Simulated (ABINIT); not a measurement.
## Positron calculation of Cs$_{2}$GeCl (part 1 of 2)

- system: Cs$_{2}$GeCl (4 atoms in the cell)
- method: Kohn-Sham DFT of a periodic cell, PBEsol, JTH PAW PBE v2.0, no spin polarisation (ABINIT 10.8.3)

The structure was made by swapping elements on the sites of another compound; it need not be a known phase.

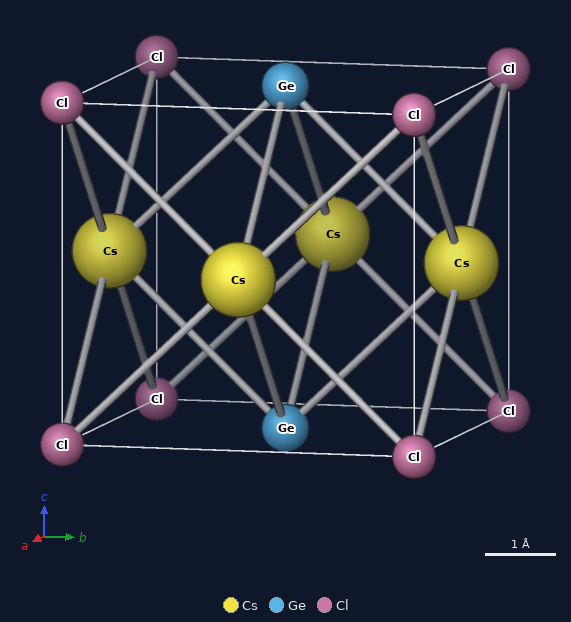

The input geometry (ball-and-stick view of the cell of the calculation, seen slightly off an axis). An atom can appear more than once, as a periodic image.

### The input
```
# Datasets
ndtset 2

# Pseudopotentials
pp_dirpath "./"
pseudos "Cs.GGA_PBE-JTH.xml, Ge.GGA_PBE-JTH.xml, Cl.GGA_PBE-JTH.xml"

# Structure
structure "poscar:POSCAR"
natom 4

# Plane-wave basis
ecut 19.0
pawecutdg 38.0

# Exchange and correlation
ixc -116133

# SCF cycle
nstep 80

# Output
iomode 3
prteig 0
prtebands 0
prtwf 0

# Dataset 1: electrons
kptopt1 1
ngkpt1 4 4 4
nshiftk1 1
shiftk1 0.0 0.0 0.0
nband1 24
occopt1 3
tsmear1 0.05 eV
tolvrs1 1.0e-10
prtden1 1

# Dataset 2: positron in the electrons' density
positron2 1
ixcpositron2 31
getden2 1
kptopt2 0
nkpt2 1
kpt2 0.0 0.0 0.0
nband2 1
occopt2 2
occ2 1.0
posocc2 1.0
toldfe2 1.0e-7
nline2 10
nnsclo2 2
optforces2 0
optstress2 0
prtden2 0
```

### File POSCAR
```
Cs2GeCl
1.0
    5.2781000800      0.0000000000      0.0000000000
    0.0000000000      5.2781000800      0.0000000000
    0.0000000000      0.0000000000      4.9962220800
Cs Ge Cl
2 1 1
Direct
    0.0000000000      0.5000000000      0.5000000000  Cs
    0.5000000000      0.0000000000      0.5000000000  Cs
    0.5000000000      0.5000000000      0.0000000000  Ge
    0.0000000000      0.0000000000      0.0000000000  Cl
```

Hardware: 1 thread of Arm Neoverse V1, 112 GiB of memory available, shared host.

Launch command:
```bash
abinit run.abi > log 2>&1
```

### Output
```
.Version 10.8.3 of ABINIT
 DATASET    1 : space group P4/m m m (#123); Bravais tP (primitive tetrag.)
================================================================================
 Values of the parameters that define the memory need for DATASET  1.
     intxc =       0    ionmov =       0      iscf =      17    lmnmax =      18
     lnmax =       6     mgfft =      40  mpssoang =       3    mqgrid =    3001
     natom =       4  nloc_mem =       2    nspden =       1   nspinor =       1
    nsppol =       1      nsym =      16    n1xccc =       1    ntypat =       3
    occopt =       3   xclevel =       2
       mpw =        3724          nfft =       64000          nkpt =          18
 PAW method is used; the additional fine FFT grid is defined by:
   mgfftf=        60    nfftf =    194400
================================================================================
================================================================================

 DATASET    2 : space group P4/m m m (#123); Bravais tP (primitive tetrag.)
================================================================================
 Values of the parameters that define the memory need for DATASET  2.
     intxc =       0    ionmov =       0      iscf =      17    lmnmax =      18
     lnmax =       6     mgfft =      40  mpssoang =       3    mqgrid =    3001
     natom =       4  nloc_mem =       2    nspden =       1   nspinor =       1
    nsppol =       1      nsym =      16    n1xccc =       1    ntypat =       3
    occopt =       2   xclevel =       2
       mpw =        1868          nfft =       64000          nkpt =           1
 PAW method is used; the additional fine FFT grid is defined by:
   mgfftf=        60    nfftf =    194400
================================================================================
================================================================================

--------------------------------------------------------------------------------
------------- Echo of variables that govern the present computation ------------
--------------------------------------------------------------------------------
 -outvars: echo values of preprocessed input variables --------
            acell      1.0000000000E+00  1.0000000000E+00  1.0000000000E+00 Bohr
              amu      1.32905430E+02  7.26100000E+01  3.54527000E+01
             ecut      1.90000000E+01 Hartree
           getden1          0
           getden2          1
              ixc     -116133
      ixcpositron1          1
      ixcpositron2         31
           jdtset        1    2
           kptopt1          1
           kptopt2          0
         kptrlatt        4    0    0      0    4    0      0    0    4
          kptrlen1     3.77659656E+01
          kptrlen2     3.00000000E+01
            natom           4
            nband1         24
            nband2          1
           ndtset           2
            ngfft          40      40      40
          ngfftdg          60      60      54
             nkpt1         18
             nkpt2          1
            nline1          4
            nline2         10
           nnsclo1          0
           nnsclo2          2
            nstep          80
             nsym          16
           ntypat           3
           occopt1          3
           occopt2          2
        optforces1          2
        optforces2          0
        optstress1          1
        optstress2          0
        pawecutdg      3.80000000E+01 Hartree
         positron1          0
         positron2          1
           prtden1          1
           prtden2          0
        prtebands           0
           prteig           0
            prtwf           0
            rprim      9.9741636163E+00  0.0000000000E+00  0.0000000000E+00
                       0.0000000000E+00  9.9741636163E+00  0.0000000000E+00
                       0.0000000000E+00  0.0000000000E+00  9.4414913954E+00
           shiftk1     0.00000000E+00  0.00000000E+00  0.00000000E+00
           shiftk2     5.00000000E-01  5.00000000E-01  5.00000000E-01
          spgroup         123
           toldfe1     0.00000000E+00 Hartree
           toldfe2     1.00000000E-07 Hartree
           tolvrs1     1.00000000E-10
           tolvrs2     0.00000000E+00
           tsmear1     1.83746611E-03 Hartree
           tsmear2     1.00000000E-02 Hartree
            typat      1  1  2  3
           useylm           1
           xangst      0.0000000000E+00  2.6390500400E+00  2.4981110400E+00
                       2.6390500400E+00  0.0000000000E+00  2.4981110400E+00
                       2.6390500400E+00  2.6390500400E+00  0.0000000000E+00
                       0.0000000000E+00  0.0000000000E+00  0.0000000000E+00
            xcart      0.0000000000E+00  4.9870818082E+00  4.7207456977E+00
                       4.9870818082E+00  0.0000000000E+00  4.7207456977E+00
                       4.9870818082E+00  4.9870818082E+00  0.0000000000E+00
                       0.0000000000E+00  0.0000000000E+00  0.0000000000E+00
             xred      0.0000000000E+00  5.0000000000E-01  5.0000000000E-01
                       5.0000000000E-01  0.0000000000E+00  5.0000000000E-01
                       5.0000000000E-01  5.0000000000E-01  0.0000000000E+00
                       0.0000000000E+00  0.0000000000E+00  0.0000000000E+00
            znucl       55.00000   32.00000   17.00000

================================================================================

 chkinp: Checking input parameters for consistency, jdtset=   1.

 chkinp: Checking input parameters for consistency, jdtset=   2.

================================================================================
== DATASET  1 ==================================================================

--- !DatasetInfo
iteration_state: {dtset: 1, }
dimensions: {natom: 4, nkpt: 18, mband: 24, nsppol: 1, nspinor: 1, nspden: 1, mpw: 3724, }
cutoff_energies: {ecut:  19.0, pawecutdg:  38.0, }
electrons: {nelect:   3.90000000E+01, charge:   0.00000000E+00, occopt:   3.00000000E+00, tsmear:   1.83746611E-03, }
meta: {optdriver: 0, ionmov: 0, optcell: 0, iscf: 17, paral_kgb: 0, }
...

 Real(R)+Recip(G) space primitive vectors, cartesian coordinates (Bohr,Bohr^-1):
 R(1)=  9.9741636  0.0000000  0.0000000  G(1)=  0.1002590  0.0000000  0.0000000
 R(2)=  0.0000000  9.9741636  0.0000000  G(2)=  0.0000000  0.1002590  0.0000000
 R(3)=  0.0000000  0.0000000  9.4414914  G(3)=  0.0000000  0.0000000  0.1059155
 Unit cell volume ucvol=  9.3927676E+02 bohr^3
 Angles (23,13,12)=  9.00000000E+01  9.00000000E+01  9.00000000E+01 degrees

 Coarse grid specifications (used for wave-functions):

 getcut: wavevector=  0.0000  0.0000  0.0000  ngfft=  40  40  40
         ecut(hartree)=     19.000   => boxcut(ratio)=   2.04381

 Fine grid specifications (used for densities):

 getcut: wavevector=  0.0000  0.0000  0.0000  ngfft=  60  60  54
         ecut(hartree)=     38.000   => boxcut(ratio)=   2.06109

--- Pseudopotential description ------------------------------------------------
- pspini: atom type   1  psp file is ./Cs.GGA_PBE-JTH.xml
 Pseudopotential format is: paw10
 basis_size (lnmax)=  6 (lmn_size= 18), orbitals=   0   0   1   1   2   2
 Spheres core radius: rc_sph= 2.20660278
 Shapefunction is SIN type: shapef(r)=[sin(pi*r/rshp)/(pi*r/rshp)]**2
 Radius for shape functions =  2.00394208
 Compensation charge density is not taken into account in XC energy/potential

- pspini: atom type   2  psp file is ./Ge.GGA_PBE-JTH.xml
 Pseudopotential format is: paw10
 basis_size (lnmax)=  6 (lmn_size= 18), orbitals=   0   0   1   1   2   2
 Spheres core radius: rc_sph= 2.30476891
 Shapefunction is SIN type: shapef(r)=[sin(pi*r/rshp)/(pi*r/rshp)]**2
 Radius for shape functions =  1.99988291
 Compensation charge density is not taken into account in XC energy/potential

- pspini: atom type   3  psp file is ./Cl.GGA_PBE-JTH.xml
 Pseudopotential format is: paw10
 basis_size (lnmax)=  4 (lmn_size=  8), orbitals=   0   0   1   1
 Spheres core radius: rc_sph= 1.80364889
 Shapefunction is SIN type: shapef(r)=[sin(pi*r/rshp)/(pi*r/rshp)]**2
 Radius for shape functions =  1.25423680
 Compensation charge density is not taken into account in XC energy/potential

   5.08799094E+03                                ecore*ucvol(ha*bohr**3)
--------------------------------------------------------------------------------

================================================================================

--- !BeginCycle
iteration_state: {dtset: 1, }
solver: {iscf: 17, nstep: 80, nline: 4, wfoptalg: 10, }
tolerances: {tolvrs: 1.00E-10, }
...

     iter   Etot(hartree)      deltaE(h)  residm     nres2
 ETOT  1  -151.37367466317    -1.514E+02 5.392E-01 1.155E+00
 ETOT  2  -151.62825300801    -2.546E-01 5.087E-02 6.507E-01
 ETOT  3  -151.62107889009     7.174E-03 2.886E-02 1.304E-01
 ETOT  4  -151.62015005914     9.288E-04 4.216E-03 3.729E-02
 ETOT  5  -151.62001606155     1.340E-04 4.088E-03 6.754E-03
 ETOT  6  -151.61998277081     3.329E-05 1.048E-03 1.341E-03
 ETOT  7  -151.61998119878     1.572E-06 1.081E-03 9.016E-05
 ETOT  8  -151.61998162042    -4.216E-07 1.435E-03 3.052E-05
 ETOT  9  -151.61998168206    -6.164E-08 7.025E-04 3.569E-06
 ETOT 10  -151.61998172000    -3.794E-08 5.657E-04 3.927E-07
 ETOT 11  -151.61998172526    -5.257E-09 1.813E-04 1.957E-08
 ETOT 12  -151.61998172557    -3.138E-10 1.157E-04 1.687E-09
 ETOT 13  -151.61998172558    -1.052E-11 4.516E-05 2.489E-10
 ETOT 14  -151.61998172558     2.842E-13 2.258E-05 2.423E-11

 At SCF step   14       nres2   =  2.42E-11 < tolvrs=  1.00E-10 =>converged.

 Cartesian components of stress tensor (hartree/bohr^3)
  sigma(1 1)= -4.27763502E-05  sigma(3 2)=  0.00000000E+00
  sigma(2 2)= -4.27763502E-05  sigma(3 1)=  0.00000000E+00
  sigma(3 3)=  8.63604895E-05  sigma(2 1)=  0.00000000E+00

--- !ResultsGS
iteration_state: {dtset: 1, }
comment   : Summary of ground state results
lattice_vectors:
- [  9.9741636,   0.0000000,   0.0000000, ]
- [  0.0000000,   9.9741636,   0.0000000, ]
- [  0.0000000,   0.0000000,   9.4414914, ]
lattice_lengths: [   9.97416,    9.97416,    9.44149, ]
lattice_angles: [ 90.000,  90.000,  90.000, ] # degrees, (23, 13, 12)
lattice_volume:   9.3927676E+02
convergence: {deltae:  2.842E-13, res2:  2.423E-11, residm:  2.258E-05, diffor: null, }
etotal    :  -1.51619982E+02
entropy   :   0.00000000E+00
fermie    :   1.19789693E-01
cartesian_stress_tensor: # hartree/bohr^3
- [ -4.27763502E-05,   0.00000000E+00,   0.00000000E+00, ]
- [  0.00000000E+00,  -4.27763502E-05,   0.00000000E+00, ]
- [  0.00000000E+00,   0.00000000E+00,   8.63604895E-05, ]
pressure_GPa:  -7.9220E-03
xred      :
- [  0.0000E+00,   5.0000E-01,   5.0000E-01, Cs]
- [  5.0000E-01,   0.0000E+00,   5.0000E-01, Cs]
- [  5.0000E-01,   5.0000E-01,   0.0000E+00, Ge]
- [  0.0000E+00,   0.0000E+00,   0.0000E+00, Cl]
cartesian_forces: # hartree/bohr
- [ -0.00000000E+00,  -0.00000000E+00,  -0.00000000E+00, ]
- [ -0.00000000E+00,  -0.00000000E+00,  -0.00000000E+00, ]
- [ -0.00000000E+00,  -0.00000000E+00,  -0.00000000E+00, ]
- [ -0.00000000E+00,  -0.00000000E+00,  -0.00000000E+00, ]
force_length_stats: {min:   0.00000000E+00, max:   0.00000000E+00, mean:   0.00000000E+00, }
...

 Integrated electronic density in atomic spheres:
 ------------------------------------------------
 Atom  Sphere_radius  Integrated_density
    1        2.20660          5.36797947
    2        2.20660          5.36797947
    3        2.30477         12.10414966
    4        1.80365          4.31043301

================================================================================

 ----iterations are completed or convergence reached----
```

The ABINIT run behind this (4 atoms in its input) took 77 s on one thread of Arm Neoverse V1. The machine was shared with other jobs, which can slow a run.
